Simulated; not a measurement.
# Mg₂− (quartet): correlated methods under varied settings

Aim: run Mg₂− (quartet) at one geometry under a spread of methods and options, and see what each costs and gives.

Program: an electronic-structure code, Gaussian basis. Level of theory: the settings change from run to run. These are calculated values, not measurements.

17 further runs of the same task are left out: 1 for a mislabelled method, 8 that didn't finish, 8 set aside as unsound or not needed.

## Step 1: The geometry

The geometry is a PBE0/def2-TZVPD stationary point (not a proven minimum).

2 atoms, charge -1, spin multiplicity 4.

Atoms are counted from 1 here; the program's logs count them from 0.

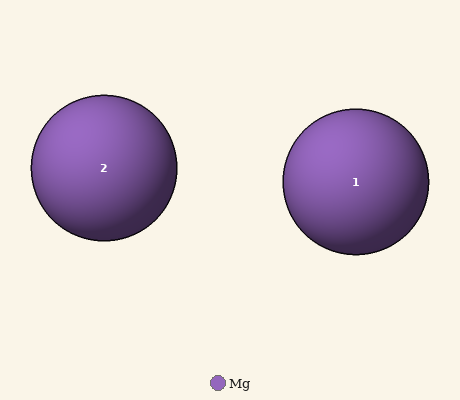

The structure; magnesium purple; atoms are numbered from 1 in the order of the file.

## Step 2: CCSDT(Q)/B on ROHF/def2-SVP

in.yaml

```yaml
crystal:
  periodic: [false, false, false]
  atoms:
    - {symbol: Mg, position_ang: [0.000000, 0.000000, 0.000000]}
    - {symbol: Mg, position_ang: [0.000000, 0.000000, 2.706600]}
basis:
  gaussian: {orbitals: def2-SVP}
total_charge: -1
magnetization: {spin_polarized: false, initial_magnetization: 3}
correlation: {method: ccsdt_q_b, electrons: outside_noble_gas}
accuracy: high
output: {forces: true}
```

Started as:

```
dft run in.yaml --threads 1 --pin off --events-out ev --progress --plain --max-ram 2393MiB
```

Output, shortened:

```text
Functional definition: HF
  name "HF"
  cite "Fock, Z. Phys. 61, 126 (1930) doi:10.1007/BF01340294"
  parent pbe
[...]
586 factors; integrals over basis functions are off by at most 3.2e-9 eV
[...]
mean field -10857.88839463 eV, -399.0200387615 hartree, gradient 1.5e-8 eV, S^2 3.750000; 25 other end points of the search recorded, 0 dependent functions left out
[...]
determinant -10857.88839463 eV, -399.0200387615 hartree, with singles and doubles -10859.48135927 eV, -399.0785791324 hartree
determinant -10857.59293930 eV, -399.0091809783 hartree, with singles and doubles -10859.58622993 eV, -399.0824330580 hartree
determinant -10856.45799641 eV, -398.9674725966 hartree, with singles and doubles -10858.17110430 eV, -399.0304281502 hartree
determinant -10856.09602542 eV, -398.9541704080 hartree, with singles and doubles -10857.82469861 eV, -399.0176979761 hartree
determinant -10855.78092993 eV, -398.9425908623 hartree, with singles and doubles -10857.97373288 eV, -399.0231748844 hartree
determinant -10855.70753194 eV, -398.9398935360 hartree, with singles and doubles -10858.12653892 eV, -399.0287904028 hartree
determinant -10855.45841722 eV, -398.9307387389 hartree, with singles and doubles -10857.58187570 eV, -399.0087743985 hartree
determinant -10855.09987292 eV, -398.9175624789 hartree, with singles and doubles -10857.54877678 eV, -399.0075580357 hartree
determinant -10854.88638405 eV, -398.9097169075 hartree, with singles and doubles -10856.40718195 eV, -398.9656051997 hartree
determinant -10854.81201842 eV, -398.9069840210 hartree, with singles and doubles -10856.22493697 eV, -398.9589078201 hartree
determinant -10854.54576300 eV, -398.8971993149 hartree, with singles and doubles -10856.50772662 eV, -398.9693001481 hartree
determinant -10854.48302223 eV, -398.8948936340 hartree, with singles and doubles -10856.33873360 eV, -398.9630897690 hartree
determinant -10857.88839463 eV, -399.0200387615 hartree, with singles and doubles -10859.48230419 eV, -399.0786138574 hartree
determinant -10857.59293930 eV, -399.0091809783 hartree, with singles and doubles -10859.58661062 eV, -399.0824470480 hartree
[...]
10 core orbitals not correlated: weight in the atoms' cores, before any rotation towards them, 1.000 or more for the frozen orbitals, at most 0.000 for the correlated occupied ones
reference -10857.59293930 eV, -399.0091809783 hartree; 4, 1 occupied and 22, 25 virtual orbitals, 586 factors
second order -1.54850864 eV of doubles, -0.05444100 eV of singles
cycle   1  -1.87346075 eV  change   -2.7e-1 eV  update   9.3e-2
[...]
cycle  29  -2.18897662 eV  change   1.7e-10 eV  update  4.9e-10
perturbative correction -0.01320043 eV, -0.0004851067 hartree
[...]
Total energy: -10859.79511634 eV, -399.0901094921 hartree
Atom 0 at     0.000000     0.000000     0.000000 Å, force     0.000000    -0.000000    -0.247758 eV/Å
Atom 1 at     0.000000     0.000000     2.706600 Å, force    -0.000000     0.000000     0.247758 eV/Å
Dipole moment:    -0.000000     0.000000    -0.000000 e Å
```

Run time: 16 s. Hardware: 1 thread of Arm Neoverse V2, shared host; peak memory 0.26 GiB.

From the report: correlation -2.2022 eV; T1 0.028; largest double amplitude 0.12.

## Step 3: CCSD(T) on ROHF/6-31G

in.yaml

```yaml
crystal:
  periodic: [false, false, false]
  atoms:
    - {symbol: Mg, position_ang: [0.000000, 0.000000, 0.000000]}
    - {symbol: Mg, position_ang: [0.000000, 0.000000, 2.706600]}
basis:
  gaussian: {orbitals: 6-31G}
total_charge: -1
magnetization: {spin_polarized: false, initial_magnetization: 3}
hamiltonian: {pseudopotentials: {relativity: scalar}}
correlation: {method: ccsd_t, electrons: outside_noble_gas}
scf: {lower_state_search: light}
output: {forces: true}
```

The command is unchanged.

Output, shortened:

```text
Functional definition: HF
  name "HF"
  cite "Fock, Z. Phys. 61, 126 (1930) doi:10.1007/BF01340294"
  parent pbe
[...]
264 factors; integrals over basis functions are off by at most 8.5e-5 eV
[...]
mean field -10876.42410171 eV, -399.7012134326 hartree, gradient 2.0e-6 eV, S^2 3.750000; 23 other end points of the search recorded, 0 dependent functions left out
[...]
determinant -10876.42410171 eV, -399.7012134326 hartree, with singles and doubles -10877.47879762 eV, -399.7399727926 hartree
determinant -10876.18193520 eV, -399.6923139775 hartree, with singles and doubles -10877.68545678 eV, -399.7475673768 hartree
determinant -10875.07239659 eV, -399.6515391860 hartree, with singles and doubles -10876.21370159 eV, -399.6934813709 hartree
determinant -10874.75806045 eV, -399.6399875458 hartree, with singles and doubles -10875.97172971 eV, -399.6845890684 hartree
[...]
determinant -10876.18193520 eV, -399.6923139775 hartree, with singles and doubles -10877.68591483 eV, -399.7475842097 hartree
10 core orbitals not correlated: weight in the atoms' cores, before any rotation towards them, 1.000 or more for the frozen orbitals, at most 0.000 for the correlated occupied ones
reference -10876.18193520 eV, -399.6923139775 hartree; 4, 1 occupied and 12, 15 virtual orbitals, 264 factors
second order -1.03529195 eV of doubles, -0.06518230 eV of singles
cycle   1  -1.50397986 eV  change   -2.3e-7 eV  update   2.6e-6
[...]
cycle   4  -1.50397985 eV  change    1.6e-7 eV  update   3.6e-7
perturbative correction -0.06447243 eV, -0.0023693181 hartree
[...]
Total energy: -10877.75038747 eV, -399.7499535356 hartree
Relativity: scalar
Atom 0 at     0.000000     0.000000     0.000000 Å, force    -0.000000     0.000000    -0.346331 eV/Å
Atom 1 at     0.000000     0.000000     2.706600 Å, force    -0.000000    -0.000000     0.346331 eV/Å
Dipole moment:    -0.000000     0.000000     0.000000 e Å
```

Run time: 1.4 s. Hardware: 1 thread of Arm Neoverse V2, shared host.

From the report: correlation -1.5685 eV; T1 0.033; largest double amplitude 0.11.

## Step 4: CCSD(T) on ROHF/6-31G

in.yaml

```yaml
crystal:
  periodic: [false, false, false]
  atoms:
    - {symbol: Mg, position_ang: [0.000000, 0.000000, 0.000000]}
    - {symbol: Mg, position_ang: [0.000000, 0.000000, 2.706600]}
basis:
  gaussian: {orbitals: 6-31G}
total_charge: -1
magnetization: {spin_polarized: false, initial_magnetization: 3}
correlation: {method: ccsd_t, electrons: valence}
accuracy: high
output: {forces: true}
```

Launched as before.

Output, shortened:

```text
Functional definition: HF
  name "HF"
  cite "Fock, Z. Phys. 61, 126 (1930) doi:10.1007/BF01340294"
  parent pbe
[...]
526 factors; integrals over basis functions are off by at most 2.6e-9 eV
[...]
mean field -10861.14848901 eV, -399.1398450204 hartree, gradient 1.8e-8 eV, S^2 3.750000; 21 other end points of the search recorded, 0 dependent functions left out
[...]
determinant -10861.14848901 eV, -399.1398450204 hartree, with singles and doubles -10862.35564361 eV, -399.1842071336 hartree
determinant -10860.90553927 eV, -399.1309167821 hartree, with singles and doubles -10862.56242996 eV, -399.1918063917 hartree
determinant -10859.79490930 eV, -399.0901018833 hartree, with singles and doubles -10861.09282242 eV, -399.1377993107 hartree
determinant -10859.48153139 eV, -399.0785854578 hartree, with singles and doubles -10860.85771711 eV, -399.1291593499 hartree
[...]
determinant -10860.90553927 eV, -399.1309167821 hartree, with singles and doubles -10862.56257141 eV, -399.1918115901 hartree
2 core orbitals not correlated: weight in the atoms' cores, before any rotation towards them, 1.000 or more for the frozen orbitals, at most 0.000 for the correlated occupied ones
reference -10860.90553927 eV, -399.1309167821 hartree; 12, 9 occupied and 12, 15 virtual orbitals, 526 factors
second order -1.19873214 eV of doubles, -0.06544641 eV of singles
cycle   1  -1.65703159 eV  change    5.5e-7 eV  update   1.8e-6
[...]
cycle  14  -1.65703101 eV  change  -2.7e-10 eV  update   1.3e-9
perturbative correction -0.07124689 eV, -0.0026182749 hartree
[...]
Total energy: -10862.63381718 eV, -399.1944298236 hartree
Atom 0 at     0.000000     0.000000     0.000000 Å, force    -0.000000    -0.000000    -0.344521 eV/Å
Atom 1 at     0.000000     0.000000     2.706600 Å, force     0.000000     0.000000     0.344521 eV/Å
Dipole moment:    -0.000000     0.000000     0.000000 e Å
```

Wall time 5.5 s (1 thread of Arm Neoverse V2, shared host).

From the report: correlation -1.7283 eV; T1 0.016; largest double amplitude 0.11.

## Step 5: CCSD on ROHF/pcseg-2

in.yaml

```yaml
crystal:
  periodic: [false, false, false]
  atoms:
    - {symbol: Mg, position_ang: [0.000000, 0.000000, 0.000000]}
    - {symbol: Mg, position_ang: [0.000000, 0.000000, 2.706600]}
basis:
  gaussian: {orbitals: pcseg-2, point_charges: [{charge: 0.50, position_ang: [2.514, 0.035, -0.785]}]}
total_charge: -1
magnetization: {spin_polarized: false, initial_magnetization: 3}
correlation: {method: ccsd, electrons: valence}
```

The command is unchanged.

Output, shortened:

```text
Functional definition: HF
  name "HF"
  cite "Fock, Z. Phys. 61, 126 (1930) doi:10.1007/BF01340294"
  parent pbe
[...]
334 factors; integrals over basis functions are off by at most 1.2e-3 eV
[...]
mean field -10864.08488044 eV, -399.2477554150 hartree, gradient 2.4e-6 eV, S^2 3.750000; 26 other end points of the search recorded, 0 dependent functions left out
[...]
determinant -10864.08488044 eV, -399.2477554150 hartree, with singles and doubles -10866.35167333 eV, -399.3310585171 hartree
determinant -10863.95094534 eV, -399.2428333907 hartree, with singles and doubles -10866.45408526 eV, -399.3348220861 hartree
determinant -10863.90140749 eV, -399.2410129085 hartree, with singles and doubles -10866.46013803 eV, -399.3350445213 hartree
determinant -10863.89259311 eV, -399.2406889858 hartree, with singles and doubles -10866.46360378 eV, -399.3351718854 hartree
[...]
determinant -10864.08488044 eV, -399.2477554150 hartree, with singles and doubles -10866.35185165 eV, -399.3310650703 hartree
determinant -10863.95094534 eV, -399.2428333907 hartree, with singles and doubles -10866.45795502 eV, -399.3349642974 hartree
determinant -10863.90140749 eV, -399.2410129085 hartree, with singles and doubles -10866.46060450 eV, -399.3350616639 hartree
determinant -10863.89259311 eV, -399.2406889858 hartree, with singles and doubles -10866.46452965 eV, -399.3352059106 hartree
2 core orbitals not correlated: weight in the atoms' cores, before any rotation towards them, 1.000 or more for the frozen orbitals, at most 0.000 for the correlated occupied ones
reference -10863.89259311 eV, -399.2406889858 hartree; 12, 9 occupied and 24, 27 virtual orbitals, 334 factors
second order -2.04471183 eV of doubles, -0.05520486 eV of singles
cycle   1  -2.57193491 eV  change    1.6e-6 eV  update   3.4e-6
Total energy: -10866.46452802 eV, -399.3352058505 hartree
```

Run time: 11 s. Hardware: 1 thread of Arm Neoverse V2, shared host.

From the report: correlation -2.5719 eV; T1 0.036; largest double amplitude 0.13.

## Step 6: CCSD(T)/pcseg-2

in.yaml

```yaml
crystal:
  periodic: [false, false, false]
  atoms:
    - {symbol: Mg, position_ang: [0.000000, 0.000000, 0.000000]}
    - {symbol: Mg, position_ang: [0.000000, 0.000000, 2.706600]}
basis:
  gaussian: {orbitals: pcseg-2}
total_charge: -1
magnetization: {spin_polarized: true, initial_magnetization: 3}
hamiltonian: {xc: {name: PBE0}}
correlation: {method: ccsd_t, electrons: outside_noble_gas, diis_vectors: 2}
output: {forces: true}
```

The command is unchanged.

Output, shortened:

```text
Functional definition: PBE0
  name "PBE0"
  cite "Adamo & Barone, J. Chem. Phys. 110, 6158 (1999) doi:10.1063/1.478522"
  cite "Perdew, Burke & Ernzerhof, Phys. Rev. Lett. 77, 3865 (1996) doi:10.1103/PhysRevLett.77.3865"
  parent pbe
[...]
334 factors; integrals over basis functions are off by at most 1.2e-3 eV
[...]
mean field -10881.74983545 eV, -399.8969305378 hartree, gradient 2.6e-6 eV, S^2 3.776319; 11 other end points of the search recorded, 0 dependent functions left out
10 core orbitals not correlated: weight in the atoms' cores, before any rotation towards them, 1.000 or more for the frozen orbitals, at most 0.000 for the correlated occupied ones
reference -10861.19890014 eV, -399.1416975952 hartree; 4, 1 occupied and 24, 27 virtual orbitals, 334 factors
second order -1.26692627 eV of doubles, -0.05804990 eV of singles
cycle   1  -1.52977006 eV  change   -2.0e-1 eV  update   6.8e-2
[...]
cycle  24  -1.65878587 eV  change   -1.4e-9 eV  update   5.4e-8
perturbative correction -0.10697357 eV, -0.0039312062 hartree
[...]
Total energy: -10862.96465959 eV, -399.2065880579 hartree
Atom 0 at     0.000000     0.000000     0.000000 Å, force     0.000000    -0.000000    -0.013494 eV/Å
Atom 1 at     0.000000     0.000000     2.706600 Å, force     0.000000    -0.000000     0.013494 eV/Å
Dipole moment:    -0.000000     0.000000     0.000000 e Å
```

It took 11 s on 1 thread of Arm Neoverse V2, shared host.

From the report: ⟨S²⟩ of the determinant 3.776 (pure quartet: 3.75); correlation -1.7658 eV; T1 0.016; largest double amplitude 0.11. The orbitals are Kohn-Sham ones, so correlation energy and T1 don't compare with those on Hartree-Fock orbitals.

## Step 7: CCSD(T) on UHF/aug-cc-pVDZ

in.yaml

```yaml
crystal:
  periodic: [false, false, false]
  atoms:
    - {symbol: Mg, position_ang: [0.000000, 0.000000, 0.000000]}
    - {symbol: Mg, position_ang: [0.000000, 0.000000, 2.706600]}
basis:
  gaussian: {orbitals: aug-cc-pVDZ}
total_charge: -1
magnetization: {spin_polarized: true, initial_magnetization: 3}
correlation: {method: ccsd_t, electrons: outside_noble_gas}
accuracy: high
```

The command is unchanged.

Output, shortened:

```text
Functional definition: HF
  name "HF"
  cite "Fock, Z. Phys. 61, 126 (1930) doi:10.1007/BF01340294"
  parent pbe
[...]
970 factors; integrals over basis functions are off by at most 2.9e-9 eV
[...]
mean field -10862.20270430 eV, -399.1785867175 hartree, gradient 2.2e-8 eV, S^2 3.903490; 58 other end points of the search recorded, 0 dependent functions left out
determinant -10862.20270430 eV, -399.1785867175 hartree, with singles and doubles -10863.86500318 eV, -399.2396750746 hartree
determinant -10862.15370351 eV, -399.1767859717 hartree, with singles and doubles -10863.91359984 eV, -399.2414609691 hartree
determinant -10862.15013966 eV, -399.1766550026 hartree, with singles and doubles -10863.80418514 eV, -399.2374400529 hartree
determinant -10861.42588065 eV, -399.1500389748 hartree, with singles and doubles -10862.81432028 eV, -399.2010631901 hartree
[...]
determinant -10862.20270430 eV, -399.1785867175 hartree, with singles and doubles -10863.91061801 eV, -399.2413513888 hartree
determinant -10862.15370351 eV, -399.1767859717 hartree, with singles and doubles -10863.91637720 eV, -399.2415630350 hartree
determinant -10862.15013966 eV, -399.1766550026 hartree, with singles and doubles -10863.80422397 eV, -399.2374414800 hartree
10 core orbitals not correlated: weight in the atoms' cores, before any rotation towards them, 1.000 or more for the frozen orbitals, at most 0.000 for the correlated occupied ones
reference -10862.15370351 eV, -399.1767859717 hartree; 4, 1 occupied and 40, 43 virtual orbitals, 970 factors
second order -1.22037653 eV of doubles, -0.00000000 eV of singles
cycle   1  -1.76267425 eV  change   -5.6e-7 eV  update   1.7e-6
[...]
cycle  15  -1.76267511 eV  change  -1.0e-10 eV  update  5.9e-10
perturbative correction -0.13393153 eV, -0.0049218931 hartree
Total energy: -10864.05031015 eV, -399.2464849802 hartree
```

Wall time 40 s (1 thread of Arm Neoverse V2, shared host).

From the report: ⟨S²⟩ of the determinant 3.938 (pure quartet: 3.75); correlation -1.8966 eV; T1 0.064; largest double amplitude 0.08.

## Step 8: All runs side by side

Where basis and cores are those of an earlier UCCSDT(Q)/aug-cc-pVDZ run (-10864.1182 eV), and the state is the same kind, the miss against it is given.

```csv
level,correlated,functions,energy (eV),from UCCSDT(Q) (meV),time
CCSDT(Q)/B on ROHF/def2-SVP,outside noble gas,36,-10859.7951,,16 s
CCSD(T) on ROHF/6-31G (relativity set),outside noble gas,26,-10877.7504,,1.4 s
CCSD(T) on ROHF/6-31G,valence,26,-10862.6338,,5.5 s
CCSD on ROHF/pcseg-2 (beside a point charge),valence,38,-10866.4645,,11 s
CCSD(T)/pcseg-2 (on PBE0 orbitals),outside noble gas,38,-10862.9647,,11 s
CCSD(T) on UHF/aug-cc-pVDZ,outside noble gas,54,-10864.0503,67.9,40 s
```

## Step 9: Outcome

```
quantity                                          value
    runs                                              6
quickest  CCSD(T) on ROHF/6-31G (relativity set), 1.4 s
 slowest               CCSD(T) on UHF/aug-cc-pVDZ, 40 s
```

**Reading.** Total energies in different bases, with other cores or another treatment of relativity can't be set against each other. CCSD(T) on UHF/aug-cc-pVDZ took 27 times as long as CCSD(T) on ROHF/6-31G (relativity set); the jobs differ in more than the method.
